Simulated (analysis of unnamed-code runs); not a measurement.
# Polaron hop: hole on Br in LaBr₃

In LaBr₃ (P6₃/m) one electron was removed, and the hole traps itself on a Br atom with the lattice distorted round it. The picture follows the energy (PBEsol+U, 72 atoms) while all atoms move in a straight line from the structure with the hole on one atom to that with it on another, 4.4 Å away, keeping the lowest state found at each point.

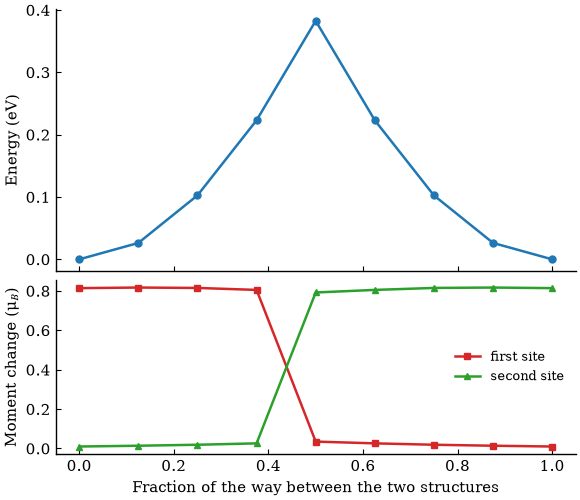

The energy rises to about 0.38 eV, where the state with the hole on the first atom crosses that with it on the second, 0.50 of the way along, and both ends are alike. At the start the hole sits on the first Br atom, whose moment differs from that in the host by 0.81 μB; at the end it sits on the second. The straight line between the structures isn't the lowest path, and only a few of its points were run, so this is a rough figure for the barrier. Both the trapping and the barrier depend on the U that was chosen. A hole shared by two neighbouring anions wasn't compared. Whether LaBr₃ takes this structure at room conditions isn't tested here.

Unless a measurement is named, the values are calculated.

Measured cost of this study's runs, whether or not they are used above (LaBr3, 72 atoms, k-mesh 1×1×1, cutoff 420 eV), all on 8 threads of Arm Neoverse V1, shared host:

| run | level | charge | runs | wall time |
| --- | --- | --- | --- | --- |
| relaxation of atoms | PBEsol+U | 0 | 1 | 76 s |
| relaxation of atoms | PBEsol+U, spin-polarised | +1 | 2 | 7.2 to 7.5 min each |
| SCF, from a saved state | PBEsol+U, spin-polarised | +1 | 10 | 66 to 83 s each |
| SCF | PBEsol+U, spin-polarised | +1 | 1 | 77 s |

Each time is that of one step. Some steps read the files of earlier runs, which need not all be listed here.
